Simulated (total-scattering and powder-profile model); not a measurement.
# Small-angle scattering by a nanoparticle of EuIn₂Au

A sphere 2.4 nm across, with 295 atoms, was cut from crystalline EuIn₂Au, and its scattering of X-rays was summed over all pairs of atoms. It lies in vacuum.

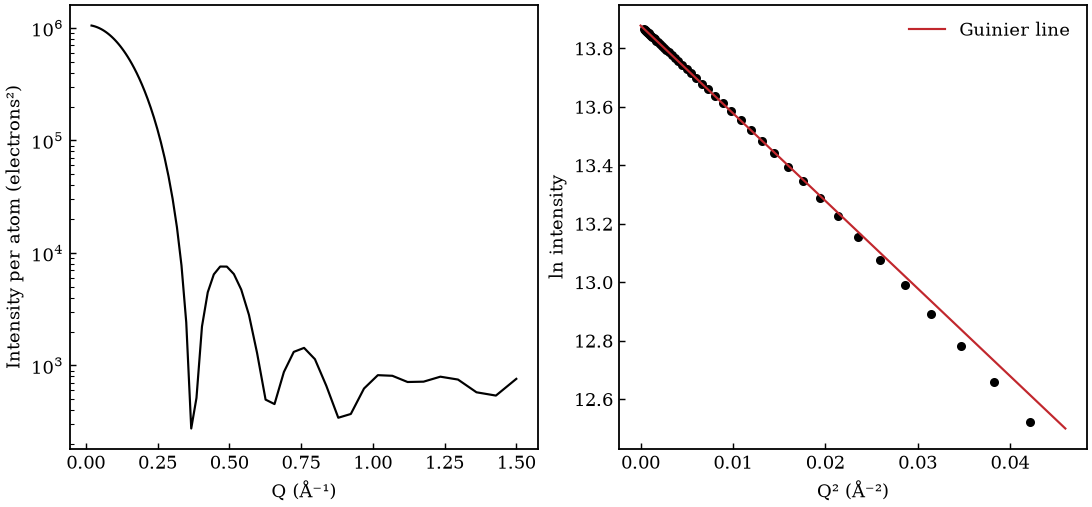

At small Q the intensity follows exp(−Q²R_g²/3). The slope of ln I against Q² is −30.0 Å², so R_g = √(3 × 30.0) = 9.5 Å; the atoms' positions give 9.3 Å. For a smooth sphere R_g = √(3/5) R, 9.3 Å for the radius of 12 Å. The first minimum, at 0.37 Å⁻¹, tells the size too: a sphere has it where QR = 4.49, so R = 12.1 Å. Whether EuIn₂Au takes this structure at room conditions isn't tested here.

Values given without a source come from calculations.
